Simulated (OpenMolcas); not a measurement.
# GeSiH6 (SMILES [SiH3][GeH3]), step by step, part 3 of 3

OpenMolcas 26.06.

## 6. An energy scan at MC-PDFT[tPBE](2,2)/ANO-RCC-VDZP (DKH2, RICD fitting) (run 5)

step5.input reads:

```
* GeH6Si MC-PDFT
>>> COPY $CurrDir/step2.RasOrb $Project.RasOrb
>>> ForEach K in (1, 2, 3, 4, 5, 6, 7, 8, 9)

&GATEWAY
  COORD
  $CurrDir/point$K.xyz
  BASIS
  ANO-RCC-VDZP
  GROUP
  NoSym
  RICD

&SEWARD

&RASSCF
  FILEORB
  $Project.RasOrb
  SPIN
  1
  NACTEL
  2 0 0
  INACTIVE
  25
  RAS2
  2
  ORBLISTING
  Nothing

&MCPDFT
  KSDFT
  T:PBE
>>> EndDo
```

Run with:

```bash
$ export MOLCAS_MEM=1860
$ pymolcas step5.input > step5.log
```

What it wrote:

```text
--- Start Module: gateway ---

                                              &GATEWAY

                       available to each process: 1.9 GB of memory, 1 thread

++    Symmetry information:
      ---------------------

                    Character Table for C1

                             E
                    a        1  x, y, xy, Rz, z, xz, Ry, yz, Rx, I
--

++    Basis set information:
      ----------------------

      Basis set label: SI.ANO-RCC...4S3P1D.

      Electronic valence basis set:
      ------------------
      Associated Effective Charge  14.000000 au
      Associated Actual Charge     14.000000 au
      Nuclear Model: Point charge

      Shell  nPrim  nBasis  Cartesian Spherical Contaminant
         s      17       4        X
         p      12       3        X
         d       5       1                 X

      Basis set label: GE.ANO-RCC...5S4P2D.

      Electronic valence basis set:
      ------------------
      Associated Effective Charge  32.000000 au
      Associated Actual Charge     32.000000 au
      Nuclear Model: Point charge

      Shell  nPrim  nBasis  Cartesian Spherical Contaminant
         s      20       5        X
         p      17       4        X
         d      11       2                 X

      Basis set label: H.ANO-RCC...2S1P.

      Electronic valence basis set:
      ------------------
      Associated Effective Charge   1.000000 au
      Associated Actual Charge      1.000000 au
      Nuclear Model: Point charge

      Shell  nPrim  nBasis  Cartesian Spherical Contaminant
         s       8       2        X
         p       4       1        X
--

++    Molecular structure info:
      -------------------------

                    ************************************************
                    **** Cartesian Coordinates / bohr, angstrom ****
                    ************************************************

     Center  Label                x              y              z                     x              y              z
        1      SI1             -0.778594       0.582860      -1.533235             -0.412014       0.308436      -0.811353
        2      GE2              1.000988      -0.744174       1.847018              0.529700      -0.393800       0.977400
        3      H3              -3.383014       1.472354      -0.967640             -1.790214       0.779136      -0.512053
[... 4 lines of this table left out ...]
        8      H8              -0.508903      -2.940792       3.004854             -0.269300      -1.556200       1.590100

                    ***************************************
                    *    InterNuclear Distances / bohr    *
                    ***************************************

               1 SI1           2 GE2           3 H3            4 H4            5 H5            6 H6
    1 SI1      0.000000
    2 GE2      4.044013        0.000000
    3 H3       2.809645        5.661693        0.000000
    4 H4       2.809602        5.663035        4.569866        0.000000
    5 H5       2.809312        5.661130        4.569598        4.569816        0.000000
    6 H6       5.749590        2.905995        6.604619        8.068604        6.593071        0.000000
    7 H7       5.749968        2.906236        8.068027        6.596268        6.604356        4.711775
    8 H8       5.751791        2.906111        6.596747        6.608771        8.068754        4.711727

               7 H7            8 H8
    7 H7       0.000000
    8 H8       4.712006        0.000000

                    *******************************************
                    *    InterNuclear Distances / angstrom    *
                    *******************************************

               1 SI1           2 GE2           3 H3            4 H4            5 H5            6 H6
    1 SI1      0.000000
    2 GE2      2.140000        0.000000
    3 H3       1.486800        2.996039        0.000000
    4 H4       1.486777        2.996749        2.418269        0.000000
    5 H5       1.486624        2.995741        2.418127        2.418243        0.000000
    6 H6       3.042552        1.537786        3.495014        4.269721        3.488903        0.000000
    7 H7       3.042752        1.537914        4.269416        3.490595        3.494875        2.493364
    8 H8       3.043717        1.537848        3.490848        3.497211        4.269801        2.493339

               7 H7            8 H8
    7 H7       0.000000
    8 H8       2.493486        0.000000

                    **************************************
                    *    Valence Bond Angles / degree    *
                    **************************************
                          Atom centers                 Phi
                      3 H3       1 SI1      4 H4       108.83
                      3 H3       1 SI1      5 H5       108.83
                      4 H4       1 SI1      5 H5       108.84
                      6 H6       2 GE2      7 H7       108.32
                      6 H6       2 GE2      8 H8       108.32
                      7 H7       2 GE2      8 H8       108.33
--

            Nuclear Potential Energy            185.59709033 au

--- Stop Module: gateway /rc=_RC_ALL_IS_WELL_ ---
--- Module gateway spent 2 seconds ---

--- Start Module: seward ---

                                              &SEWARD

                       available to each process: 1.9 GB of memory, 1 thread

[... 133 lines left out ...]
      Convergence after 10 iterations
[... 12 lines left out ...]
      conf/sym  11     Coeff  Weight
[... 14 lines left out ...]
      RASSCF energy for state  1                  -2390.03976783
[... 42 lines left out ...]
      Dipole Moment (debye):
[... 121 lines left out ...]
      Wave function energy weight                0.00
[... 256 lines left out ...]
      Nuclear repulsion energy =  172.84318339
[... 90 lines left out ...]
      printout of CI-coefficients larger than  0.05 for root  1
[... 9 lines left out ...]
      *                                                    Final results                                                     *
[... 19 lines left out ...]
::    RASSCF root number  1 Total energy:  -2390.06058143
[... 95 lines left out ...]
      Spin density orbitals for root   1 are written to the SPDORB.1 file
[... 117 lines left out ...]
      Total MCPDFT energy for state   1                                 -2391.95626452
[... 274 lines left out ...]
      Convergence after 11 iterations
[... 12 lines left out ...]
      conf/sym  11     Coeff  Weight
[... 14 lines left out ...]
      RASSCF energy for state  1                  -2390.05648956
[... 42 lines left out ...]
      Dipole Moment (debye):
[... 121 lines left out ...]
      Wave function energy weight                0.00
[... 256 lines left out ...]
      Nuclear repulsion energy =  149.50357936
[... 90 lines left out ...]
      printout of CI-coefficients larger than  0.05 for root  1
[... 9 lines left out ...]
      *                                                    Final results                                                     *
[... 19 lines left out ...]
::    RASSCF root number  1 Total energy:  -2390.03406155
[... 95 lines left out ...]
      Spin density orbitals for root   1 are written to the SPDORB.1 file
[... 117 lines left out ...]
      Total MCPDFT energy for state   1                                 -2391.92286192
[... 274 lines left out ...]
      Convergence after 10 iterations
[... 12 lines left out ...]
      conf/sym  11     Coeff  Weight
[... 14 lines left out ...]
      RASSCF energy for state  1                  -2390.00196722
[... 42 lines left out ...]
      Dipole Moment (debye):
[... 119 lines left out ...]
      Wave function energy weight                0.00
[... 256 lines left out ...]
      Nuclear repulsion energy =  124.09503723
[... 90 lines left out ...]
      printout of CI-coefficients larger than  0.05 for root  1
[... 9 lines left out ...]
      *                                                    Final results                                                     *
[... 19 lines left out ...]
::    RASSCF root number  1 Total energy:  -2389.97685381
[... 93 lines left out ...]
      Spin density orbitals for root   1 are written to the SPDORB.1 file
[... 117 lines left out ...]
      Total MCPDFT energy for state   1                                 -2391.85434614
[... 274 lines left out ...]
      Convergence after  8 iterations
[... 12 lines left out ...]
      conf/sym  11     Coeff  Weight
[... 14 lines left out ...]
      RASSCF energy for state  1                  -2389.96634002
[... 42 lines left out ...]
      Dipole Moment (debye):
[... 119 lines left out ...]
      Wave function energy weight                0.00
[... 256 lines left out ...]
      Nuclear repulsion energy =  102.93087031
[... 92 lines left out ...]
      printout of CI-coefficients larger than  0.05 for root  1
[... 9 lines left out ...]
      *                                                    Final results                                                     *
[... 19 lines left out ...]
::    RASSCF root number  1 Total energy:  -2389.96391105
[... 93 lines left out ...]
      Spin density orbitals for root   1 are written to the SPDORB.1 file
[... 117 lines left out ...]
      Total MCPDFT energy for state   1                                 -2391.83694572
[... 275 lines left out ...]
      Convergence after  6 iterations
[... 12 lines left out ...]
      conf/sym  11     Coeff  Weight
[... 14 lines left out ...]
      RASSCF energy for state  1                  -2389.96365565
[... 42 lines left out ...]
      Dipole Moment (debye):
[... 36 lines left out ...]
      -------------------------------------------------------------------------------------
      NBO located      1.003 non-bonded electrons on atom SI1
      NBO located      0.999 non-bonded electrons on atom SI1
      NBO located      1.000 non-bonded electrons on atom SI1
      NBO located      1.000 non-bonded electrons on atom SI1
      NBO located      1.000 non-bonded electrons on atom SI1
      NBO located      1.006 non-bonded electrons on atom GE2
      NBO located      0.998 non-bonded electrons on atom GE2
      NBO located      0.998 non-bonded electrons on atom GE2
      NBO located      1.002 non-bonded electrons on atom GE2
      NBO located      1.002 non-bonded electrons on atom GE2
      NBO located      0.999 non-bonded electrons on atom GE2
      NBO located      1.000 non-bonded electrons on atom GE2
      NBO located      1.000 non-bonded electrons on atom GE2
      NBO located      1.000 non-bonded electrons on atom GE2
      NBO located      1.000 non-bonded electrons on atom GE2
      NBO located      1.000 non-bonded electrons on atom GE2
      NBO located      1.000 non-bonded electrons on atom GE2
      NBO located      1.000 non-bonded electrons on atom GE2
      NBO located      1.000 non-bonded electrons on atom GE2
      The remaining    9.096 electrons are to be considered as diffuse
--

--

      Average orbitals are written to the RASORB file
      Natural orbitals for root   1 are written to the RASORB.1 file
      Spin density orbitals for root   1 are written to the SPDORB.1 file

--- Stop Module: rasscf /rc=_RC_ALL_IS_WELL_ ---
--- Module rasscf spent 1 second ---

--- Start Module: mcpdft ---

                                              &MCPDFT

                       available to each process: 1.9 GB of memory, 1 thread

 ###############################################################################
 ###    WARNING: Deprecation warning: KSDF should be replaced                ###
 ###    with FUNC keyword                                                    ###
 ###############################################################################

++    Wave function specifications:
      -----------------------------

      Number of closed shell electrons          50
      Number of electrons in active shells       2
      Max number of holes in RAS1 space          0
      Max nr of electrons in RAS3 space          0
      Number of inactive orbitals               25
      Number of active orbitals                  2
      Number of secondary orbitals              48
      Spin quantum number                      0.0
      State symmetry                             1
      Number of CSFs                             3
      Number of RASSCF root(s) available         1
--

++    Orbital specifications:
      -----------------------

      Symmetry species                           1
                                                 a
      Frozen orbitals                            0
      Inactive orbitals                         25
      Active orbitals                            2
      RAS1 orbitals                              0
      RAS2 orbitals                              2
      RAS3 orbitals                              0
      Secondary orbitals                        48
      Deleted orbitals                           0
      Number of basis functions                 75
--

++    MCPDFT specifications:
      ----------------------

      Cholesky decomposition                     On
      Type of calculation                        MC-PDFT
      On-Top Functional                          T:PBE
      Exchange scaling factor                    1.00
      Correlation scaling factor                 1.00
      Wave function energy weight                0.00
--

      Numerical integration parameters
      --------------------------------
      Radial quadrature type:                         MHL
      Size of radial grid:                            75
      Lebedev angular grid:                           29
      Angular grid pruned with the crowding factor:  3.00E+00
                                 and fading factor:  6.00E+00
      Screening threshold for integral computation:   1.00E-11
      Radial quadrature accuracy:                     1.00E-25
      Maximum batch size:                             128
      AO values are stored on disk

++    DFT functional specifications:
      ------------------------------
      Using Libxc version: 6.2.2
      Please cite the following reference:
      S. Lehtola, C. Steigemann, M. J.T. Oliveira, and M. A.L. Marques.,  SoftwareX 7, 1–5 (2018) doi:10.1016/j.softx.2017.11.002

      * Perdew, Burke & Ernzerhof
        - J. P. Perdew, K. Burke, and M. Ernzerhof.,  Phys. Rev. Lett. 77, 3865 (1996) doi:10.1103/PhysRevLett.77.3865
        - J. P. Perdew, K. Burke, and M. Ernzerhof.,  Phys. Rev. Lett. 78, 1396 (1997) doi:10.1103/PhysRevLett.78.1396
      * Perdew, Burke & Ernzerhof
        - J. P. Perdew, K. Burke, and M. Ernzerhof.,  Phys. Rev. Lett. 77, 3865 (1996) doi:10.1103/PhysRevLett.77.3865
        - J. P. Perdew, K. Burke, and M. Ernzerhof.,  Phys. Rev. Lett. 78, 1396 (1997) doi:10.1103/PhysRevLett.78.1396
--
   File JOBOLD not found -- use JOBIPH.
      The MO-coefficients are taken from the file:
      JOBIPH
 Reference MC-SCF energies taken from JOBIPH

++    MC-PDFT RESULTS, STATE 0001
      ---------------------------

      MCSCF reference energy                                            -2389.96365565

      Integrated total density:                                                 52.000
      Integrated alpha density before functional transformation:                26.000
      Integrated  beta density before functional transformation:                26.000
      Integrated alpha density  after functional transformation:                26.998
      Integrated  beta density  after functional transformation:                25.002
      Integrated alpha tau     before functional transformation:                 0.000
      Integrated  beta tau     before functional transformation:                 0.000
      Integrated alpha tau      after functional transformation:                 0.000
      Integrated  beta tau      after functional transformation:                 0.000
      NOTE:
      Densities after transformation are intermediate quantities
      and should not be interpreted as real spin densities

      Exchange energy scaling factor                                          1.000000
      Correlation energy scaling factor                                       1.000000

      Integrated alpha exchange energy                                      -50.759150
      Integrated beta  exchange energy                                      -50.055623
      Integrated  correlation   energy                                       -2.183286

      Nuclear Repulsion energy                                             92.45587621
      CASSCF contribution energy                                        -2288.83874590
      On-top energy                                                      -102.99805966

      Total MCPDFT energy for state   1                                 -2391.83680555
--

::    MCPDFT root number  1 Total energy:  -2391.83680555

--- Stop Module: mcpdft /rc=_RC_ALL_IS_WELL_ ---
--- Module mcpdft spent 1 second ---

>>> END FOREACH

.##################.
.# Happy landing! #.
.##################.

    Timing: Wall=70.29 User=62.26 System=7.92
```

Run time: 71 s. Hardware: 1 thread of Arm Neoverse V1, shared host; peak memory 0.25 GiB.

The scan, from its lowest point:

```tsv
Ge2–Si1 (Å)	energy (kJ/mol)
2.140	39.1
2.378	0.0
2.616	19.6
2.972	87.7
3.448	184.6
4.042	267.6
4.756	305.4
5.707	313.3
7.134	313.6
```

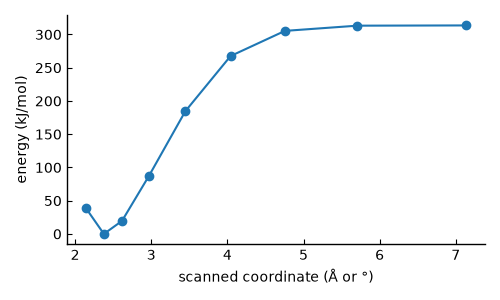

Energy along the scan.

## 7. Results

This closing draws on all 3 parts.

| quantity | value |
| --- | --- |
| run 1, HF/ANO-RCC-MB: total energy | -2389.91508 Eh |
| run 1, HF/ANO-RCC-MB: dipole moment | 0.02 D |
| run 1, HF/ANO-RCC-MB: HOMO energy | -11.80 eV |
| run 1, HF/ANO-RCC-MB: LUMO energy | 4.29 eV |
| run 1, HF/ANO-RCC-MB: HOMO–LUMO gap | 16.09 eV |
| run 2, CASSCF(2,2)/ANO-RCC-VDZP: total energy | -2390.06058 Eh |
| run 2, CASSCF(2,2)/ANO-RCC-VDZP: dipole moment (CASSCF density) | 0.40 D |
| run 3, CASPT2(2,2)/ANO-RCC-VDZP: lowest energy of the scan | -2390.44372 Eh |
| run 4, SC-NEVPT2(2,2)/ANO-RCC-VDZP: lowest energy of the scan | -2390.44154 Eh |
| run 5, MC-PDFT[tPBE](2,2)/ANO-RCC-VDZP: lowest energy of the scan | -2391.95626 Eh |

**Reading.** Mulliken charges (run 1, HF/ANO-RCC-MB) run from -0.03 on H5 to +0.10 on Si1. Mulliken charges (run 2, CASSCF(2,2)/ANO-RCC-VDZP) run from -0.22 on H6 to +0.73 on Ge2; they depend strongly on the basis.
